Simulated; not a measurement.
# Charge state −1 of Be_Ga in GaN (P6_3mc)

Wanted: the geometry of Be_Ga at charge −1 in GaN (P6_3mc), and the states that it brings. We take a cell of 72 host atoms with 1 Ga taken out and 1 Be put in.

Main program and level: unnamed code; plane-wave PAW DFT, r2SCAN; relaxation and single points of a defect supercell at fixed charge in a uniform background.

## 1. The structure

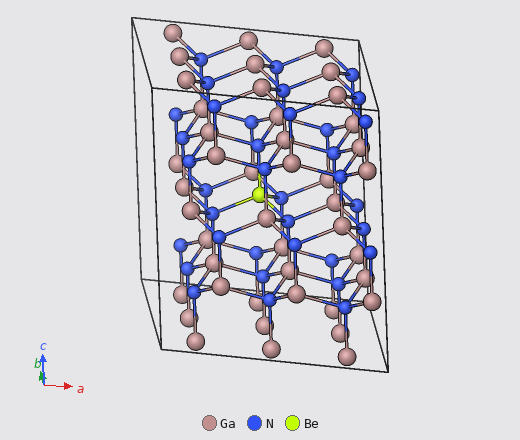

Start, viewed slightly off an axis; gallium pink, nitrogen blue, beryllium green. Some periodic images of atoms are drawn too.

The cell holds 72 atoms: 35 Ga, 36 N and 1 Be. Its edges and angles: a = 9.550 Å, b = 9.550 Å, c = 10.368 Å, α = 90.0°, β = 90.0°, γ = 120.0°. It derives from GaN (space group P6_3mc). Nearest the centre at fractional (0.444, 0.556, 0.500): Be34 at 0.00 Å, N11 at 1.95 Å, N43 at 1.95 Å, N35 at 1.95 Å, N40 at 1.95 Å, Ga9 at 3.18 Å, Ga13 at 3.18 Å, Ga41 at 3.18 Å. The cell carries charge −1.

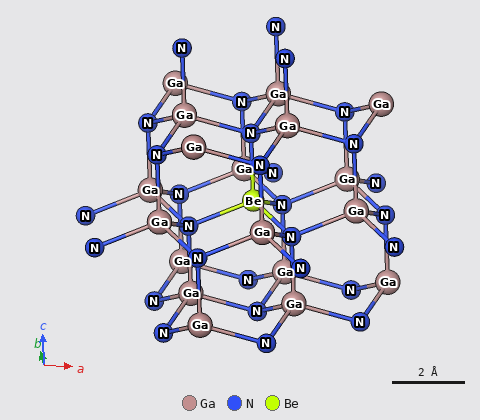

The atoms within 5 Å of the centre.

Coordinates:

```xyz
72
Lattice="9.5498 0.0000 0.0000 -4.7749 8.2704 0.0000 0.0000 0.0000 10.3677" Properties=species:S:1:pos:R:3 pbc="T T T"
Ga    1.5916    0.9189    2.5873
Ga    0.0000    1.8379    5.1792
N     1.5916    0.9189    4.5405
N     0.0000    1.8379    1.9486
Ga    1.5916    0.9189    7.7711
Ga    0.0000    1.8379   10.3630
N     1.5916    0.9189    9.7243
N     0.0000    1.8379    7.1324
Ga    0.0000    3.6757    2.5873
Ga   -1.5916    4.5947    5.1792
N     0.0000    3.6757    4.5405
N    -1.5916    4.5947    1.9486
Ga    0.0000    3.6757    7.7711
Ga   -1.5916    4.5947   10.3630
N     0.0000    3.6757    9.7243
N    -1.5916    4.5947    7.1324
Ga   -1.5916    6.4325    2.5873
Ga   -3.1833    7.3515    5.1792
N    -1.5916    6.4325    4.5405
N    -3.1833    7.3515    1.9486
Ga   -1.5916    6.4325    7.7711
Ga   -3.1833    7.3515   10.3630
N    -1.5916    6.4325    9.7243
N    -3.1833    7.3515    7.1324
Ga    4.7749    0.9189    2.5873
Ga    3.1833    1.8379    5.1792
N     4.7749    0.9189    4.5405
N     3.1833    1.8379    1.9486
Ga    4.7749    0.9189    7.7711
Ga    3.1833    1.8379   10.3630
N     4.7749    0.9189    9.7243
N     3.1833    1.8379    7.1324
Ga    3.1833    3.6757    2.5873
Be    1.5916    4.5947    5.1792
N     3.1833    3.6757    4.5405
N     1.5916    4.5947    1.9486
Ga    3.1833    3.6757    7.7711
Ga    1.5916    4.5947   10.3630
N     3.1833    3.6757    9.7243
N     1.5916    4.5947    7.1324
Ga    1.5916    6.4325    2.5873
Ga    0.0000    7.3515    5.1792
N     1.5916    6.4325    4.5405
N     0.0000    7.3515    1.9486
Ga    1.5916    6.4325    7.7711
Ga    0.0000    7.3515   10.3630
N     1.5916    6.4325    9.7243
N     0.0000    7.3515    7.1324
Ga    7.9582    0.9189    2.5873
Ga    6.3665    1.8379    5.1792
N     7.9582    0.9189    4.5405
N     6.3665    1.8379    1.9486
Ga    7.9582    0.9189    7.7711
Ga    6.3665    1.8379   10.3630
N     7.9582    0.9189    9.7243
N     6.3665    1.8379    7.1324
Ga    6.3665    3.6757    2.5873
Ga    4.7749    4.5947    5.1792
N     6.3665    3.6757    4.5405
N     4.7749    4.5947    1.9486
Ga    6.3665    3.6757    7.7711
Ga    4.7749    4.5947   10.3630
N     6.3665    3.6757    9.7243
N     4.7749    4.5947    7.1324
Ga    4.7749    6.4325    2.5873
Ga    3.1833    7.3515    5.1792
N     4.7749    6.4325    4.5405
N     3.1833    7.3515    1.9486
Ga    4.7749    6.4325    7.7711
Ga    3.1833    7.3515   10.3630
N     4.7749    6.4325    9.7243
N     3.1833    7.3515    7.1324
```

The host's dielectric constants go in as inputs: (5.83, 5.83, 6.02) for the electrons alone, (10.10, 10.10, 11.19) with the ions, computed on the host (DFPT, PBEsol, on the r2SCAN cell), and a cell off the functional's own equilibrium shifts the ionic part.

The cell's shortest repeat is 9.5 Å.

## 2. Geometry, r2SCAN

Each atom starts 0.05 Å or so off its site in a random direction: a symmetric start keeps its symmetry, and would miss off-centre moves and Jahn–Teller distortions. Forces are taken at one point at (¼, ¼, ¼). The cell holds 1 electron more than the neutral one, with a uniform background that keeps it neutral on the whole.

qm1.relax/input.yaml

```yaml
crystal:
  lattice:
    - [9.54981763, 0.0, 0.0]
    - [-4.77490882, 8.27038467, 0.0]
    - [0.0, 0.0, 10.36766323]
  atoms:
    - { symbol: Ga, position: [0.22222222, 0.11111111, 0.24955312] }
    - { symbol: Ga, position: [0.11111111, 0.22222222, 0.49955312] }
    - { symbol: "N", position: [0.22222222, 0.11111111, 0.43794688] }
    - { symbol: "N", position: [0.11111111, 0.22222222, 0.18794688] }
    - { symbol: Ga, position: [0.22222222, 0.11111111, 0.74955312] }
    - { symbol: Ga, position: [0.11111111, 0.22222222, 0.99955312] }
    - { symbol: "N", position: [0.22222222, 0.11111111, 0.93794688] }
    - { symbol: "N", position: [0.11111111, 0.22222222, 0.68794688] }
    - { symbol: Ga, position: [0.22222222, 0.44444444, 0.24955312] }
    - { symbol: Ga, position: [0.11111111, 0.55555556, 0.49955312] }
    - { symbol: "N", position: [0.22222222, 0.44444444, 0.43794688] }
    - { symbol: "N", position: [0.11111111, 0.55555556, 0.18794688] }
    - { symbol: Ga, position: [0.22222222, 0.44444444, 0.74955312] }
    - { symbol: Ga, position: [0.11111111, 0.55555556, 0.99955312] }
    - { symbol: "N", position: [0.22222222, 0.44444444, 0.93794688] }
    - { symbol: "N", position: [0.11111111, 0.55555556, 0.68794688] }
    - { symbol: Ga, position: [0.22222222, 0.77777778, 0.24955312] }
    - { symbol: Ga, position: [0.11111111, 0.88888889, 0.49955312] }
    - { symbol: "N", position: [0.22222222, 0.77777778, 0.43794688] }
    - { symbol: "N", position: [0.11111111, 0.88888889, 0.18794688] }
    - { symbol: Ga, position: [0.22222222, 0.77777778, 0.74955312] }
    - { symbol: Ga, position: [0.11111111, 0.88888889, 0.99955312] }
    - { symbol: "N", position: [0.22222222, 0.77777778, 0.93794688] }
    - { symbol: "N", position: [0.11111111, 0.88888889, 0.68794688] }
    - { symbol: Ga, position: [0.55555556, 0.11111111, 0.24955312] }
    - { symbol: Ga, position: [0.44444444, 0.22222222, 0.49955312] }
    - { symbol: "N", position: [0.55555556, 0.11111111, 0.43794688] }
    - { symbol: "N", position: [0.44444444, 0.22222222, 0.18794688] }
    - { symbol: Ga, position: [0.55555556, 0.11111111, 0.74955312] }
    - { symbol: Ga, position: [0.44444444, 0.22222222, 0.99955312] }
    - { symbol: "N", position: [0.55555556, 0.11111111, 0.93794688] }
    - { symbol: "N", position: [0.44444444, 0.22222222, 0.68794688] }
    - { symbol: Ga, position: [0.55555556, 0.44444444, 0.24955312] }
    - { symbol: Be, position: [0.44444444, 0.55555556, 0.49955312] }
    - { symbol: "N", position: [0.55555556, 0.44444444, 0.43794688] }
    - { symbol: "N", position: [0.44444444, 0.55555556, 0.18794688] }
    - { symbol: Ga, position: [0.55555556, 0.44444444, 0.74955312] }
    - { symbol: Ga, position: [0.44444444, 0.55555556, 0.99955312] }
    - { symbol: "N", position: [0.55555556, 0.44444444, 0.93794688] }
    - { symbol: "N", position: [0.44444444, 0.55555556, 0.68794688] }
    - { symbol: Ga, position: [0.55555556, 0.77777778, 0.24955312] }
    - { symbol: Ga, position: [0.44444444, 0.88888889, 0.49955312] }
    - { symbol: "N", position: [0.55555556, 0.77777778, 0.43794688] }
    - { symbol: "N", position: [0.44444444, 0.88888889, 0.18794688] }
    - { symbol: Ga, position: [0.55555556, 0.77777778, 0.74955312] }
    - { symbol: Ga, position: [0.44444444, 0.88888889, 0.99955312] }
    - { symbol: "N", position: [0.55555556, 0.77777778, 0.93794688] }
    - { symbol: "N", position: [0.44444444, 0.88888889, 0.68794688] }
    - { symbol: Ga, position: [0.88888889, 0.11111111, 0.24955312] }
    - { symbol: Ga, position: [0.77777778, 0.22222222, 0.49955312] }
    - { symbol: "N", position: [0.88888889, 0.11111111, 0.43794688] }
    - { symbol: "N", position: [0.77777778, 0.22222222, 0.18794688] }
    - { symbol: Ga, position: [0.88888889, 0.11111111, 0.74955312] }
    - { symbol: Ga, position: [0.77777778, 0.22222222, 0.99955312] }
    - { symbol: "N", position: [0.88888889, 0.11111111, 0.93794688] }
    - { symbol: "N", position: [0.77777778, 0.22222222, 0.68794688] }
    - { symbol: Ga, position: [0.88888889, 0.44444444, 0.24955312] }
    - { symbol: Ga, position: [0.77777778, 0.55555556, 0.49955312] }
    - { symbol: "N", position: [0.88888889, 0.44444444, 0.43794688] }
    - { symbol: "N", position: [0.77777778, 0.55555556, 0.18794688] }
    - { symbol: Ga, position: [0.88888889, 0.44444444, 0.74955312] }
    - { symbol: Ga, position: [0.77777778, 0.55555556, 0.99955312] }
    - { symbol: "N", position: [0.88888889, 0.44444444, 0.93794688] }
    - { symbol: "N", position: [0.77777778, 0.55555556, 0.68794688] }
    - { symbol: Ga, position: [0.88888889, 0.77777778, 0.24955312] }
    - { symbol: Ga, position: [0.77777778, 0.88888889, 0.49955312] }
    - { symbol: "N", position: [0.88888889, 0.77777778, 0.43794688] }
    - { symbol: "N", position: [0.77777778, 0.88888889, 0.18794688] }
    - { symbol: Ga, position: [0.88888889, 0.77777778, 0.74955312] }
    - { symbol: Ga, position: [0.77777778, 0.88888889, 0.99955312] }
    - { symbol: "N", position: [0.88888889, 0.77777778, 0.93794688] }
    - { symbol: "N", position: [0.77777778, 0.88888889, 0.68794688] }
  host:
    repeats: [3, 3, 2]
    atoms:
      - { symbol: Ga, position: [0.66666667, 0.33333333, 0.49910624] }
      - { symbol: Ga, position: [0.33333333, 0.66666667, 0.99910624] }
      - { symbol: "N", position: [0.66666667, 0.33333333, 0.87589376] }
      - { symbol: "N", position: [0.33333333, 0.66666667, 0.37589376] }
total_charge: -1
basis:
  ecutwfc: 500
  xc_grid: 2
hamiltonian:
  xc: r2scan
  pseudopotentials: { kind: paw, paw: { folder: soft_1 } }
kpoints:
  mp_grid: { grid: [1, 1, 1], shift: [0.25, 0.25, 0.25] }
scf:
  occupations: { method: fixed }
  max_iter: 60
output:
  forces: true
  charged_corrections:
    epsilon: [5.83, 5.83, 6.02]
    static_epsilon: [10.1, 10.1, 11.19]
    defect_position: [0.444444, 0.555556, 0.499553]
relax:
  f_tol: 0.02
  max_steps: 80
  random_displacement: { amplitude: 0.05, seed: 154 }
checkpoint:
  write: "../qm1.relax.run"
  compress: false
  write_wavefunctions: true
  write_every: 100000
```

Started as:

```sh
$ dft run input.yaml --threads 4 --pin off --max-ram 15073MiB --backend cpu --events-out ev --progress --plain --runs-dir out
```

Numbers of over 12 decimals in the logs are rounded to 6 here.

The log of the run:

```text
[... repeated set-up lines and file paths are left out, and long positions are rounded to six places ...]
Engine: dft, aarch64-unknown-linux-gnu
Pseudopotentials: kind: paw
Pseudopotential: Ga, paw, valence charge 13, recommended cutoff 500 eV (meta_gga), soft_1/Ga.paw
Pseudopotential: N, paw, valence charge 5, recommended cutoff 500 eV (meta_gga), soft_1/N.paw
Pseudopotential: Be, paw, valence charge 2, recommended cutoff 500 eV (meta_gga), soft_1/Be.paw
Functional definition: r2SCAN
  parameter k0 = 0.174
  parameter k1 = 0.065
  parameter a1 = 4.9479
  exchange = r2scan_x(k0 = k0, k1 = k1, a1 = a1)
  correlation = r2scan_c
Crystal: 72 atoms, lattice volume = 818.845 Å³
Basis set: ecut = 500 eV, 20899 PW (Γ), exchange–correlation on 144×144×160 points (8 copies of the dense FFT grid, shifted against one another)
Bands: 391, of which v1, the nominal top of the filled ones, is band 319 counted from 1 (318 counted from 0)
Symmetry: 1 space group operations
k-points: 1
Non-local potential: Ga, projectors of the file, l = 0: 2, l = 1: 2, l = 2: 3, l = 3: 1
Non-local potential: N, projectors of the file, l = 0: 2, l = 1: 2, l = 2: 1
Non-local potential: Be, projectors of the file, l = 0: 2, l = 1: 2, l = 2: 1
PAW form: soft (Blöchl's): semilocal exchange-correlation on the pseudo side does not see the compensation charge
PAW frozen core: Ga, regenerated for the run's functional (the file was generated under x = pbe(κ = 0.804, μ = 0.219515), c = pbe(β = 0.066725))
PAW frozen core: N, regenerated for the run's functional (the file was generated under x = pbe(κ = 0.804, μ = 0.219515), c = pbe(β = 0.066725))
PAW frozen core: Be, regenerated for the run's functional (the file was generated under x = pbe(κ = 0.804, μ = 0.219515), c = pbe(β = 0.066725))
PAW one-centre angular grid: Ga, 590 points (default); XC on 160 Gauss nodes
PAW one-centre angular grid: N, 302 points (default); XC on 160 Gauss nodes
PAW one-centre angular grid: Be, 302 points (default); XC on 224 Gauss nodes
Initial density: superposition of atomic densities (chi_scale 0.1, normalization cell, long waves kept (reshape's long-wave potential 0.14 eV rms))
Initial wavefunctions: pseudopotential atomic-orbital guess
Functional: x = r2scan, c = r2scan; τ floored in thin density (d = 2e-4 eV/Å³)
SCF iter   1: F=—  HF=-146657.014278 eV  |F-HF|=—  |Δ(HF+E_count)|=         —  Δρ=1.11e-1  dr2=8.44e1  dr2_τ=1.02e1  ethr=3.10e-3  ⟨swp⟩=4.0  Hψ=1022  notcnv=0  defer=68
preconditioner: auto → Resta (q_TF=auto, 2.617 Å⁻¹)  ε∞=4.4  [insulator: Δε(μ)=4.344 eV  Ē_g=17.755 eV  n_scr=236 (ndim 8)  ℏωp=32.8 eV  f_vac=0.000  ε∞_Penn≈4.4]
SCF iter   2: F=—  HF=-146640.465887 eV  |F-HF|=—  |Δ(HF+E_count)|=    1.65e1  Δρ=4.99e-2  dr2=1.14e1  dr2_τ=1.31e0  ethr=3.10e-3  ⟨swp⟩=3.0  Hψ=753  notcnv=0  defer=69
SCF iter   3: F=—  HF=-146642.158842 eV  |F-HF|=—  |Δ(HF+E_count)|=    1.69e0  Δρ=1.76e-2  dr2=1.90e0  dr2_τ=1.30e-1  ethr=1.79e-3  ⟨swp⟩=2.0  Hψ=328  notcnv=0  defer=69
SCF iter   4: F=—  HF=-146642.116369 eV  |F-HF|=—  |Δ(HF+E_count)|=   4.25e-2  Δρ=3.09e-3  dr2=6.55e-2  dr2_τ=4.30e-3  ethr=2.97e-4  ⟨swp⟩=2.0  Hψ=426  notcnv=0  defer=69
SCF iter   5: F=—  HF=-146642.155476 eV  |F-HF|=—  |Δ(HF+E_count)|=   3.91e-2  Δρ=2.45e-3  dr2=2.72e-2  dr2_τ=1.04e-3  ethr=1.03e-5  ⟨swp⟩=2.0  Hψ=645  notcnv=0  defer=70
SCF iter   6: F=—  HF=-146642.136551 eV  |F-HF|=—  |Δ(HF+E_count)|=   1.89e-2  Δρ=3.31e-4  dr2=1.06e-3  dr2_τ=5.21e-5  ethr=4.27e-6  ⟨swp⟩=2.0  Hψ=646  notcnv=0  defer=70
SCF iter   7: F=—  HF=-146642.137271 eV  |F-HF|=—  |Δ(HF+E_count)|=   7.20e-4  Δρ=1.42e-4  dr2=1.63e-4  dr2_τ=2.36e-5  ethr=1.66e-7  ⟨swp⟩=2.0  Hψ=695  notcnv=0  defer=69
SCF iter   8: F=—  HF=-146642.137277 eV  |F-HF|=—  |Δ(HF+E_count)|=   6.76e-6  Δρ=5.46e-5  dr2=2.38e-5  dr2_τ=1.75e-6  ethr=2.55e-8  ⟨swp⟩=2.0  Hψ=643  notcnv=0  defer=69
SCF iter   9: F=-146642.137280 eV  HF=-146642.137281 eV  |F-HF|=1.15e-6  |Δ(HF+E_count)|=   3.88e-6  Δρ=1.82e-5  dr2=2.80e-6  dr2_τ=2.21e-7  ethr=1.57e-9  ⟨swp⟩=4.0  Hψ=1064  notcnv=0
SCF 1 converged in 9 iterations: F = -146642.137280 eV  dr2 = 2.80e-6
  greatest PAW one-centre occupation: 0.994 electrons in one spin orbital (limit 2), on the Ga atom at site 57 (counted from 0), in its partial waves of l = 2
relax step   1: F+E_penalty+E_count = -146642.13728021 eV  Δ(F+E_penalty+E_count) = +0.000e0 eV  max|allowed force component| = 1.820e0 eV/Å  Δτ_max = 0.0000 Å  (9 SCF iters, dr2 threshold 1.00e-5 eV, accepted)
[...]
relax step   2: F+E_penalty+E_count = -146643.74262310 eV  Δ(F+E_penalty+E_count) = -1.605e0 eV  max|allowed force component| = 8.296e-1 eV/Å  Δτ_max = 0.1072 Å  (6 SCF iters, dr2 threshold 1.00e-4 eV, accepted)
relax step   3: F+E_penalty+E_count = -146644.24858234 eV  Δ(F+E_penalty+E_count) = -5.060e-1 eV  max|allowed force component| = 6.155e-2 eV/Å  Δτ_max = 0.0488 Å  (6 SCF iters, dr2 threshold 4.30e-5 eV, accepted)
relax step   4: F+E_penalty+E_count = -146644.24856882 eV  Δ(F+E_penalty+E_count) = +1.351e-5 eV  max|allowed force component| = 7.589e-2 eV/Å  Δτ_max = 0.0104 Å  (7 SCF iters, rejected (line search))
relax step   5: F+E_penalty+E_count = -146644.24859380 eV  Δ(F+E_penalty+E_count) = -1.146e-5 eV  max|allowed force component| = 6.145e-2 eV/Å  Δτ_max = 0.0000 Å  (6 SCF iters, accepted)
relax step   6: F+E_penalty+E_count = -146644.24857882 eV  Δ(F+E_penalty+E_count) = +1.497e-5 eV  max|allowed force component| = 7.518e-2 eV/Å  Δτ_max = 0.0103 Å  (6 SCF iters, rejected (line search))
[...]
relax step   7: F+E_penalty+E_count = -146644.25088356 eV  Δ(F+E_penalty+E_count) = -2.290e-3 eV  max|allowed force component| = 1.062e-2 eV/Å  Δτ_max = 0.0050 Å  (6 SCF iters, accepted)
NSCF: frozen V_eff on 1 k-points
the band table was solved once a step of the walk had ended and its energy, with any forces and stress, was formed, with the checks that follow a solve (1550 applications of the Hamiltonian). They found nothing against the state; [...]
iter 1 solved again at ethr=1.24e-11 eV; its pass at ethr=3.10e-3 eV (dr2=7.94e-8 eV) is discarded
SCF iter   1: F=—  HF=-146644.250884 eV  |F-HF|=—  |Δ(HF+E_count)|=         —  Δρ=3.19e-6  dr2=7.95e-8  dr2_τ=6.28e-9  ethr=1.24e-11  ⟨swp⟩=1.0  Hψ=1086  notcnv=0
SCF iter   2: F=-146644.250884 eV  HF=-146644.250884 eV  |F-HF|=4.19e-9  |Δ(HF+E_count)|=   1.74e-8  Δρ=1.41e-6  dr2=1.80e-8  dr2_τ=1.16e-9  ethr=1.24e-11  ⟨swp⟩=3.0  Hψ=1033  notcnv=0
SCF 8 converged in 2 iterations: F = -146644.250884 eV  dr2 = 1.80e-8
NSCF: frozen V_eff on 1 k-points
the band table was solved once a step of the walk had ended and its energy, with any forces and stress, was formed, with the checks that follow a solve (1117 applications of the Hamiltonian). They found nothing against the state; [...]
SCF converged after 2 iterations
Free energy (F): -146644.250884 eV
Harris-Foulkes:  -146644.250884 eV  (|F-HF|=4.19e-9)
Internal energy: -146644.250884 eV  (E = F + TS)
E sigma→0 (E₀):  -146644.250884 eV
Fermi energy:    9.018172 eV
--- Per-component energies (eV) ---
  E_band       = -621.404769
  E_kinetic    = 8567.455513
  E_local      = -50570.540399  (includes V_loc(G=0)·N_el)
  E_nonlocal   = -1818.759647
  E_hartree    = 31894.053737
  E_xc         = -4140.660402
  E_vxc        = -5017.178193  (∫ρ·V_xc dr)
  E_paw        = -75138.533855  (= ΣΔE_a)
  E_vpaw       = -15844.316018  (= ΣTr[D̂ρ^β])
  E_aug_tail   = 0.000752  (compensation charges beyond the density's cutoff)
  E_vtau       = 273.825973  (kinetic-family band-sum trace: ∫τ·v_τ [+ j·A + Jᵃ·Aᵃ] dr)
  E_ewald      = -55413.332936
  E_core_change = -23.933647  (= ΣΔE_core)
  E_smearing   = -0.000000  (= −TS)
  E_closure    = 0.000000  (closes the sum)
  E_deformation_potential = -17.892882  (in the stress; not in F)
  Σ components = -146644.250884   (vs F -146644.250884, Δ=0.00e0)
--- Forces (eV/Å), atoms counted from 1 ---
  atom   1  Ga    -0.00366616    -0.00021823    -0.00722091
  atom   2  Ga    -0.00898178    -0.00325719     0.00230382
  [... 6 atoms left out ...]
  atom   9  Ga    -0.00366263    -0.00167900    -0.00174727
  [... 1 atom left out ...]
  atom  11  N     -0.00094623     0.00133349     0.00107970
  [... 1 atom left out ...]
  atom  13  Ga     0.00442591     0.00447881    -0.00599519
  [... 19 atoms left out ...]
  atom  33  Ga     0.00039013    -0.00472991     0.00131208
  atom  34  Be    -0.00641134     0.00286954    -0.00625592
  atom  35  N      0.01042933    -0.00028804    -0.00766805
  [... 4 atoms left out ...]
  atom  40  N     -0.00216641    -0.00208592     0.00801250
  atom  41  Ga    -0.00052215    -0.00769020     0.00010016
  [... 1 atom left out ...]
  atom  43  N      0.00038221     0.00398542     0.00170234
  [... 1 atom left out ...]
  atom  45  Ga     0.00004440     0.00232665    -0.00522565
  [... 27 atoms left out ...]
  max |Σ_I F_I| component: 1.01e-2 eV/Å
--- Charged-cell corrections in eV (Makov–Payne, q = -1.000 e, ε = [10.100, 10.100, 11.190]) ---
  F (periodic)     = -146644.250884  (uncorrected; the corrections below are reported, never added to it)
  E_corr1          = +0.209877  (monopole, q²α_M/2ε̄L, of the cell on which ε is isotropic)
  F Makov-Payne    = -146644.041007  (F + E_corr1; no measured alignment; for a localised charge, not one spread in a band: unchecked)
  no potential alignment in this run, which stands beside a crystal: run the host's input off dft write-host-input, and read the two finished runs by dft place-levels (neither reads a slab, a wire or a sheet, whose cell leaves a vacuum)
--- Band table (eV) ---
  k-point 0: bands = ["-7.2840", "-7.0937", "-7.0408", "-6.9876", [... 383 left out ...] "18.3249", "18.4689", "18.6663", "18.7176"]
--- Relaxed structure (7 steps of the walk, 5 accepted, 0 SCFs on fresh bases) ---
  F+E_penalty+E_count = -146644.25088356 eV   max|allowed force component| = 1.062e-2 eV/Å
  atoms:
    - { symbol: Ga, position: [0.222549, 0.111415, 0.250212] }
    - { symbol: Ga, position: [0.115422, 0.227929, 0.498963] }
    [... 6 atoms left out ...]
    - { symbol: Ga, position: [0.225856, 0.446157, 0.255173] }
    [... 1 atom left out ...]
    - { symbol: N, position: [0.235094, 0.451645, 0.442122] }
    [... 1 atom left out ...]
    - { symbol: Ga, position: [0.227089, 0.446700, 0.745173] }
    [... 19 atoms left out ...]
    - { symbol: Ga, position: [0.553945, 0.445993, 0.255148] }
    - { symbol: Be, position: [0.444557, 0.555400, 0.500844] }
    - { symbol: N, position: [0.548935, 0.450829, 0.442242] }
    [... 4 atoms left out ...]
    - { symbol: N, position: [0.444621, 0.555273, 0.677196] }
    - { symbol: Ga, position: [0.553756, 0.774102, 0.255189] }
    [... 1 atom left out ...]
    - { symbol: N, position: [0.548221, 0.764762, 0.442145] }
    [... 1 atom left out ...]
    - { symbol: Ga, position: [0.553186, 0.772789, 0.745142] }
    [... 27 atoms left out ...]
```

Wall time 3.8 min (4 threads of Arm Neoverse V1, shared host); peak memory 2.8 GiB; 15 min of CPU time.

(Continued in part 2 of 2.)

[Logs are printed without paths, hosts, clocks, repeated set-up lines and the standing remarks that a program may print on its own settings, such as how far it seeks lower states.]

[Hosts, paths, dates, database ids (printed as entryN), source tags and the programs' standing remarks are cut or masked in the printed files.]

[A defect's name tells the site on which it was built; relaxed atoms can leave that site.]

[For some hosts the program warned that the k-mesh of the response run may be too coarse for force constants and the static dielectric constant; such warnings are not shown here.]
